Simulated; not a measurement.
# C3H11AlO2: inputs that go wrong

3 inputs were typed for C3H11AlO2. Each is run as it stands; the log then has to tell whether the result can be used.

Method: the settings change from run to run; program: unnamed code, Gaussian basis.

### Step 1. The molecule

An earlier PBE0-D4 in a triple-zeta def2 set relaxation fixed the geometry.

SMILES `C[OH+][Al-]([CH3])([CH3])[OH]`, 17 atoms, charge 0, spin multiplicity 1.

Atoms are counted from 1 here; the program's logs count them from 0.

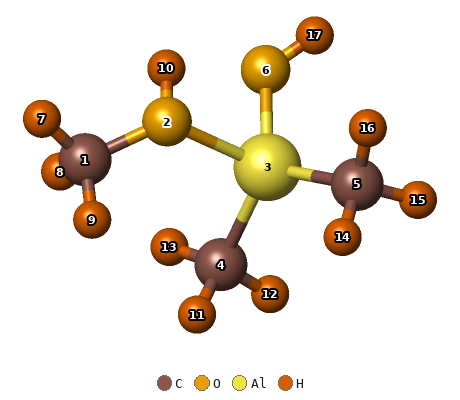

The geometry (carbon brown, oxygen amber, aluminium yellow, hydrogen orange); atoms are numbered from 1 in the order of the file.

### Step 2. Try 1

File in.yaml:

```yaml
crystal:
  periodic: [false, false, false]
  atoms:
    - {symbol: C, position_ang: [1.247850, 1.149640, -1.573441]}
    - {symbol: O, position_ang: [0.510743, 1.260803, -0.356813]}
    - {symbol: Al, position_ang: [-0.268356, -0.250992, 0.685277]}
    - {symbol: C, position_ang: [0.421285, -1.838662, -0.243641]}
    - {symbol: C, position_ang: [-2.202244, 0.062106, 0.789583]}
    - {symbol: O, position_ang: [0.719798, 0.363512, 1.996078]}
    - {symbol: H, position_ang: [1.591277, 2.136899, -1.884925]}
    - {symbol: H, position_ang: [2.094245, 0.470383, -1.459245]}
    - {symbol: H, position_ang: [0.567348, 0.751412, -2.322811]}
    - {symbol: H, position_ang: [1.066605, 1.570804, 0.379371]}
    - {symbol: H, position_ang: [0.062984, -1.919400, -1.276098]}
    - {symbol: H, position_ang: [0.091294, -2.751106, 0.265351]}
    - {symbol: H, position_ang: [1.515343, -1.875929, -0.269127]}
    - {symbol: H, position_ang: [-2.689889, -0.073468, -0.181810]}
    - {symbol: H, position_ang: [-2.143703, 1.121927, 1.436276]}
    - {symbol: H, position_ang: [-2.443703, 1.071927, 1.136276]}
    - {symbol: H, position_ang: [0.383589, 0.509830, 2.877194]}
basis:
  gaussian: {orbitals: def2-TZVPD}
hamiltonian: {xc: {name: LC-wPBE}}
output: {forces: true}
```

Launch:

```
$ dft run in.yaml --threads 4 --pin off --events-out ev --progress --plain --max-ram 11315MiB
```

Output (excerpt; [...] marks lines left out):

```text
Functional definition: LC-wPBE
  name "LC-wPBE"
  cite "Vydrov & Scuseria, J. Chem. Phys. 125, 234109 (2006) doi:10.1063/1.2409292"
  cite "Heyd & Scuseria, J. Chem. Phys. 120, 7274 (2004) doi:10.1063/1.1668634"
  cite "Ernzerhof & Perdew, J. Chem. Phys. 109, 3313 (1998) doi:10.1063/1.476928"
  cite "Perdew, Burke & Ernzerhof, Phys. Rev. Lett. 77, 3865 (1996) doi:10.1103/PhysRevLett.77.3865"
  parent pbe
[...]
1715 factors; their error is unknown
892 factors; integrals over basis functions are off by at most 1.4e-5 eV
[...]
mean field -13970.58485966 eV, -513.4095239899 hartree, gradient 5.3e-5 eV, S^2 0.000000; 0 other end points of the search recorded, 0 dependent functions left out
[...]
reference -13970.58485967 eV, -513.4095239904 hartree; 29, 29 occupied and 304, 304 virtual orbitals, 1715 factors
Total energy: -13970.58485967 eV, -513.4095239904 hartree
Atom 0 at     1.247850     1.149640    -1.573441 Å, force     0.002703     0.020799    -0.040316 eV/Å
Atom 1 at     0.510743     1.260803    -0.356813 Å, force     0.269570     0.101284    -0.054985 eV/Å
Atom 2 at    -0.268356    -0.250992     0.685277 Å, force    -0.520392    -0.253276     0.007187 eV/Å
Atom 3 at     0.421285    -1.838662    -0.243641 Å, force    -0.142021    -0.040148    -0.013004 eV/Å
Atom 4 at    -2.202244     0.062106     0.789583 Å, force     2.783693    -3.572383     0.147650 eV/Å
Atom 5 at     0.719798     0.363512     1.996078 Å, force    -0.074213     0.181597     0.074434 eV/Å
Atom 6 at     1.591277     2.136899    -1.884925 Å, force    -0.007171    -0.035361     0.005167 eV/Å
Atom 7 at     2.094245     0.470383    -1.459245 Å, force    -0.032406     0.024269     0.005521 eV/Å
Atom 8 at     0.567348     0.751412    -2.322811 Å, force     0.018242     0.010845     0.015216 eV/Å
Atom 9 at     1.066605     1.570804     0.379371 Å, force     0.041063     0.018844    -0.046252 eV/Å
Atom 10 at     0.062984    -1.919400    -1.276098 Å, force     0.035913     0.000955     0.050734 eV/Å
Atom 11 at     0.091294    -2.751106     0.265351 Å, force     0.018618     0.077680    -0.025311 eV/Å
Atom 12 at     1.515343    -1.875929    -0.269127 Å, force    -0.070975     0.049913     0.012849 eV/Å
Atom 13 at    -2.689889    -0.073468    -0.181810 Å, force    -0.524102     1.357087     0.546912 eV/Å
Atom 14 at    -2.143703     1.121927     1.436276 Å, force    29.764291     3.922464    28.797828 eV/Å
Atom 15 at    -2.443703     1.071927     1.136276 Å, force   -31.614927    -1.787838   -29.563249 eV/Å
Atom 16 at     0.383589     0.509830     2.877194 Å, force     0.052115    -0.076731     0.079618 eV/Å
Dipole moment:     0.365564     0.813327    -0.406994 e Å
```

Wall time 8 s (4 threads of Arm Neoverse V2, shared host); peak memory 1.1 GiB.

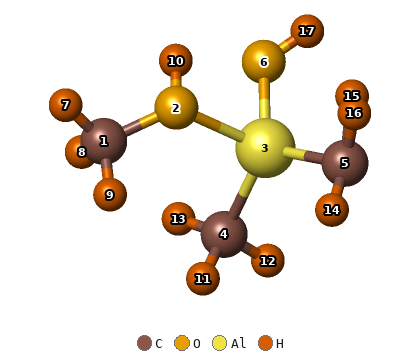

The geometry of this input.

**Diagnosis.** It ended without an error, which proves nothing about the input. One atom was put on top of another. The shortest distance is 0.43 Å (H15–H16), against 0.95 Å in the relaxed molecule. Its energy is no property of the relaxed molecule. To mend it, restore the atom's position.

### Step 3. Try 2

File in.yaml:

```yaml
crystal:
  periodic: [false, false, false]
  atoms:
    - {symbol: C, position_ang: [1.247850, 1.149640, -1.573441]}
    - {symbol: O, position_ang: [0.510743, 1.260803, -0.356813]}
    - {symbol: Al, position_ang: [-0.268356, -0.250992, 0.685277]}
    - {symbol: C, position_ang: [0.421285, -1.838662, -0.243641]}
    - {symbol: C, position_ang: [-2.202244, 0.062106, 0.789583]}
    - {symbol: O, position_ang: [0.719798, 0.363512, 1.996078]}
    - {symbol: H, position_ang: [1.591277, 2.136899, -1.884925]}
    - {symbol: H, position_ang: [2.094245, 0.470383, -1.459245]}
    - {symbol: H, position_ang: [0.567348, 0.751412, -2.322811]}
    - {symbol: H, position_ang: [0.062984, -1.919400, -1.226098]}
    - {symbol: H, position_ang: [0.062984, -1.919400, -1.276098]}
    - {symbol: H, position_ang: [0.091294, -2.751106, 0.265351]}
    - {symbol: H, position_ang: [1.515343, -1.875929, -0.269127]}
    - {symbol: H, position_ang: [-2.689889, -0.073468, -0.181810]}
    - {symbol: H, position_ang: [-2.687170, -0.638058, 1.478982]}
    - {symbol: H, position_ang: [-2.443703, 1.071927, 1.136276]}
    - {symbol: H, position_ang: [0.383589, 0.509830, 2.877194]}
basis:
  gaussian: {orbitals: cc-pVTZ}
hamiltonian: {xc: {name: B2GP-PLYP}}
```

Same command.

Output (excerpt; [...] marks lines left out):

```text
Functional definition: B2GP-PLYP
  name "B2GP-PLYP"
  cite "Karton, Tarnopolsky, Lamère, Schatz & Martin, J. Phys. Chem. A 112, 12868 (2008) doi:10.1021/jp801805p"
  cite "Becke, Phys. Rev. A 38, 3098 (1988) doi:10.1103/PhysRevA.38.3098"
  cite "Lee, Yang & Parr, Phys. Rev. B 37, 785 (1988) doi:10.1103/PhysRevB.37.785"
[...]
1897 factors; integrals over basis functions are off by at most 1.2e-3 eV
[...]
mean field -13713.83458406 eV, -503.9741253931 hartree, gradient 2.8e-6 eV, S^2 0.000000; 0 other end points of the search recorded, 0 dependent functions left out
10 core orbitals not correlated: weight in the atoms' cores, before any rotation towards them, 1.000 or more for the frozen orbitals, at most 0.000 for the correlated occupied ones
reference -13713.83474221 eV, -503.9741312050 hartree; 19, 19 occupied and 309, 309 virtual orbitals, 1897 factors
second order -34.93750266 eV of doubles, -0.00000000 eV of singles
Total energy: -13726.41224316 eV, -504.4363458399 hartree
```

Wall time 12 s (4 threads of Arm Neoverse V2, shared host); peak memory 1.1 GiB.

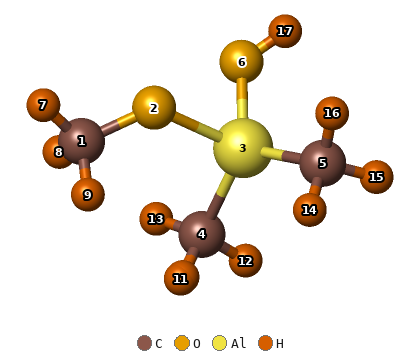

The geometry of this input.

What is wrong: The run converged, but a converged run isn't a right one. One atom was put on top of another. The shortest distance is 0.05 Å (H10–H11), against 0.95 Å in the relaxed molecule. Its energy is no property of the relaxed molecule. Cure: restore the atom's position.

### Step 4. Try 3

File in.yaml:

```yaml
crystal:
  periodic: [false, false, false]
  atoms:
    - {symbol: C, position_ang: [1.247850, 1.149640, -1.573441]}
    - {symbol: O, position_ang: [0.510743, 1.260803, -0.356813]}
    - {symbol: Al, position_ang: [-0.268356, -0.250992, 0.685277]}
    - {symbol: C, position_ang: [0.421285, -1.838662, -0.243641]}
    - {symbol: C, position_ang: [-2.202244, 0.062106, 0.789583]}
    - {symbol: O, position_ang: [0.719798, 0.363512, 1.996078]}
    - {symbol: H, position_ang: [1.591277, 2.136899, -1.884925]}
    - {symbol: H, position_ang: [2.094245, 0.470383, -1.459245]}
    - {symbol: H, position_ang: [0.567348, 0.751412, -2.322811]}
    - {symbol: H, position_ang: [1.066605, 1.570804, 0.379371]}
    - {symbol: H, position_ang: [0.062984, -1.919400, -1.276098]}
    - {symbol: H, position_ang: [0.091294, -2.751106, 0.265351]}
    - {symbol: H, position_ang: [1.515343, -1.875929, -0.269127]}
    - {symbol: H, position_ang: [-2.689889, -0.073468, -0.181810]}
    - {symbol: H, position_ang: [-2.687170, -0.638058, 1.478982]}
    - {symbol: H, position_ang: [-2.443703, 1.071927, 1.136276]}
    - {symbol: H, position_ang: [0.383589, 0.509830, 2.877194]}
basis:
  gaussian: {orbitals: def2-SVPD, fitting: {mean_field: def2-universal-jkfit}, nuclear_model: gaussian}
hamiltonian: {xc: {name: wB97X-D}, dispersion: d4}
scf: {lower_state_search: full}
```

Launched as before.

Output:

```text
Error: YAML parse error: error: line 23 column 19: hamiltonian.xc: no functional is named "wB97X-D"; the names, which are not case-sensitive, are SVWN5, SPW92, PBE, PBE0, PBEsol, revPBE, revPBE0, RPBE, rPW86-PBE, HSE06, wPBEh, LC-wPBE, HISS, HF, BLYP, B3LYP, B3LYP5, BHLYP, CAM-B3LYP, r2SCAN, r2SCANh, r2SCAN0, r2SCAN50, B97, wB97, wB97X, wB97X-V, B97M-V, wB97M-V, B2PLYP, B2GP-PLYP, PBE0-DH, PBE-QIDH
  --> <input>:23:19
   |
21 | basis:
22 |   gaussian: {orbitals: def2-SVPD, fitting: {mean_field: def2-universal-jkfit}, nucl…
23 | hamiltonian: {xc: {name: wB97X-D}, dispersion: d4}
   |                   ^ hamiltonian.xc: no functional is named "wB97X-D"; the names, which are not case-sensitive, are SVWN5, SPW92, PBE, PBE0, PBEsol, revPBE, revPBE0, RPBE, rPW86-PBE, HSE06, wPBEh, LC-wPBE, HISS, HF, BLYP, B3LYP, B3LYP5, BHLYP, CAM-B3LYP, r2SCAN, r2SCANh, r2SCAN0, r2SCAN50, B97, wB97, wB97X, wB97X-V, B97M-V, wB97M-V, B2PLYP, B2GP-PLYP, PBE0-DH, PBE-QIDH
24 | scf: {lower_state_search: full}
   |
```

Run time: 0.05 s. Hardware: 4 threads of Arm Neoverse V2, shared host.

Diagnosis: Refused before any calculation. The method's name isn't one that the program takes here. Cure: name a functional that the program knows.

### Step 5. Summary

| try | level | ended | cause | time |
| --- | --- | --- | --- | --- |
| 1 | LC-wPBE/def2-TZVPD | converged | one atom was put on top of another | 8 s |
| 2 | B2GP-PLYP/cc-pVTZ | converged | one atom was put on top of another | 12 s |
| 3 | wB97X-D/def2-SVPD | refused | the method's name isn't one that the program takes here | 0.05 s |

In words: 2 converged, 1 refused. A refusal costs next to no computing time. The dangerous case is the input that converges on a wrong geometry, charge, spin, basis or grid: often only a look at the input shows it.
